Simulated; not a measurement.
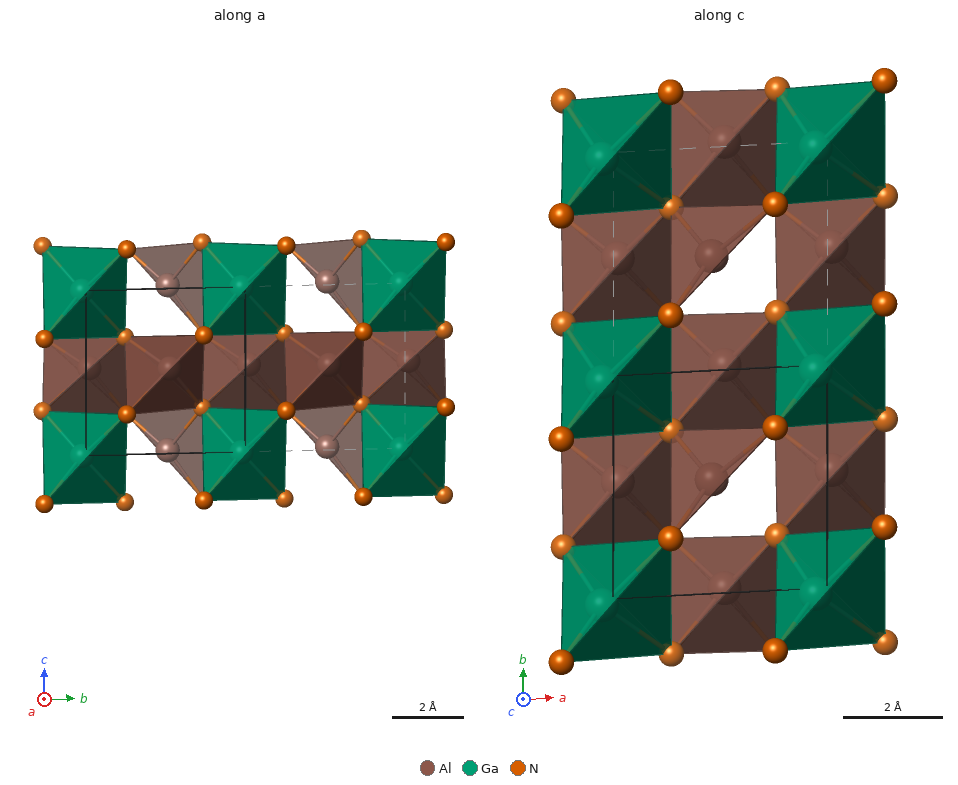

Crystal structure, polyhedral style, seen along the a axis and along the c axis. A 1×2×1 array of cells is drawn; the simulation cell has the solid edges. Some atoms of the next cells are drawn as well.

Input for the calculation:
```yaml
crystal:
  lattice:
    - [4.3571226445, 0.1183537424, -0.0320639052]
    - [0.1183537424, 4.5414558165, 0.0509281596]
    - [-0.0320639052, 0.0509281596, 4.6950217138]
  atoms:
    - { symbol: Al, position: [0.4584995827, 0.512009392, 0.0199716072] }
    - { symbol: Al, position: [0.5187630359, 0.0210575916, 0.528568125] }
    - { symbol: Al, position: [0.0196182166, 0.5248393464, 0.5149195107] }
    - { symbol: Ga, position: [-0.0550459826, -0.0258719239, -0.0026284966] }
    - { symbol: "N", position: [0.7558456872, 0.7284121522, 0.2734225159] }
    - { symbol: "N", position: [0.7657632478, 0.2435343668, 0.711987252] }
    - { symbol: "N", position: [0.2698706384, 0.7396415812, 0.7111215122] }
    - { symbol: "N", position: [0.266685574, 0.2563774937, 0.2426379735] }
basis:
  ecutwfc: 420
kpoints:
  mp_grid: { grid: [6, 6, 6] }
hamiltonian:
  xc: pbesol
scf:
  occupations: { method: gaussian, width: 0.05 }
output:
  forces: true
  stress: true
  eigenvalues: true
```
Run as:
```sh
dft run input.yaml --threads 2 --pin off --max-ram 5120MiB --backend cpu --events-out ev --progress --plain --runs-dir out
```

Results below were computed with an electronic-structure code, DFT PBEsol, scalar-relativistic, plane waves, PAW; the settings were plane-wave cutoff 420 eV, a 6×6×6 k-point grid, Gaussian smearing of 0.05 eV, no spin polarisation.

What is the band gap, if any?

Answer. A semiconductor at this level, with a gap of 1.67 eV on the k-mesh (the true edges may lie between mesh points, so the gap can be somewhat smaller).

Under what pressure is the structure?

Answer. The computed pressure is -7.1 GPa (stretched: it would shrink). The stress isn't hydrostatic: its largest component is 12.8 GPa.

The structure was taken from a structure listed in the Materials Project. The cell was then strained or its atoms displaced on purpose. The program was used for an electronic-structure calculation on it.

At this level of theory the run's own cell isn't at rest (stretched, at -7 GPa and forces up to 4.1 eV/Å), so its distances can differ from those at equilibrium, the more so the softer the solid.

Timing: the PBEsol single point behind this (8 atoms in its input) took 14 s on 2 threads of Arm Neoverse V2, with a peak memory of 0.49 GiB. The host was shared, so the time is rough. The program was a development build.
